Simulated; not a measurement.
# Neighbours in K₂LiAlH₆, shell by shell

K₂LiAlH₆ in the cubic space group Fm3̄m; a = 7.712 Å. The picture shows the structure after relaxing cell and atoms with PBEsol.

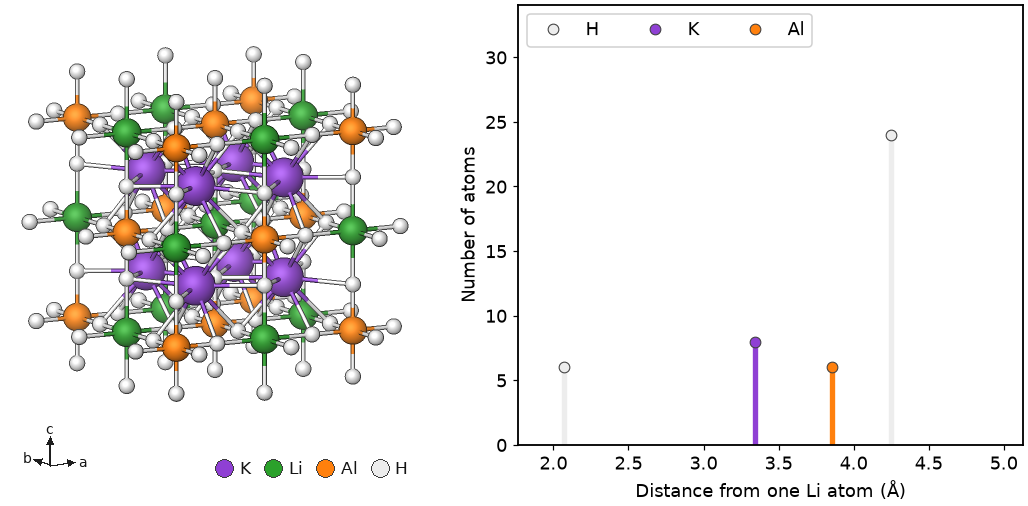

Counting outward from one Li, the atoms come in shells: 6 H at 2.07 Å, 8 K at 3.34 Å, 6 Al at 3.86 Å and 24 H at 4.25 Å. These are the distances at which a pair distribution function of the crystal peaks.

```
distance (Å)  element  atoms
       2.074        H      6
       3.340        K      8
       3.856       Al      6
       4.248        H     24
```

Run time: 2.9 s on 8 threads of Arm Neoverse V2, shared host (cell relaxation, PBEsol, K2LiAlH6, 10 atoms, k-mesh 8×8×8, cutoff 420 eV).
